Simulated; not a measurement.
# How the atoms sit in KSbF₆

KSbF₆ in the cubic space group Ia3̄, a = 10.264 Å. This is the relaxed structure, by PBEsol.

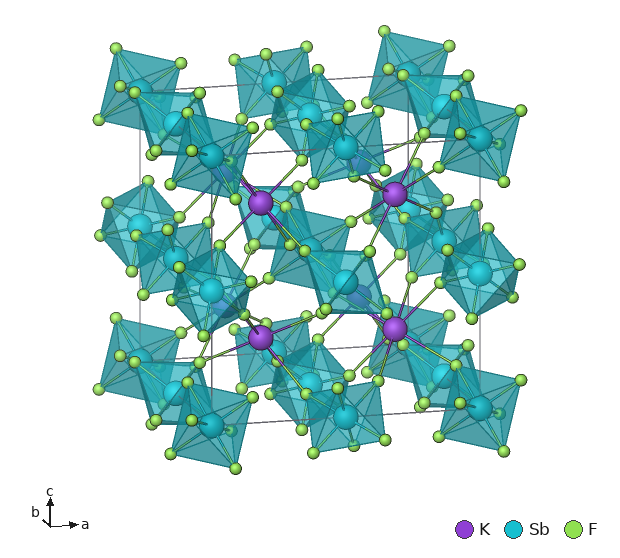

The Sb atoms sit inside the shaded polyhedra. Thin lines mark the conventional cell. Atoms beyond the cell are drawn where they complete the neighbours of those inside.

Each K has six F neighbours, 2.69 Å away. Around each Sb lie six F, at the corners of a regular octahedron, 1.91 Å away. No two SbF₆ octahedra have an atom in common. Each F is bound to one K and one Sb. Taken together, the bonds run through the whole crystal in three dimensions.

The conventional cell holds 8 formula units in 1081.4 Å³, which makes a density of 3.38 g/cm³. The run says nothing on whether this crystal structure is the stable one.

Cost of the run (cell relaxation, PBEsol, KSbF6, 32 atoms, k-mesh 3×3×3, cutoff 420 eV): 49 s of wall time on 4 threads of Arm Neoverse V1, shared host.
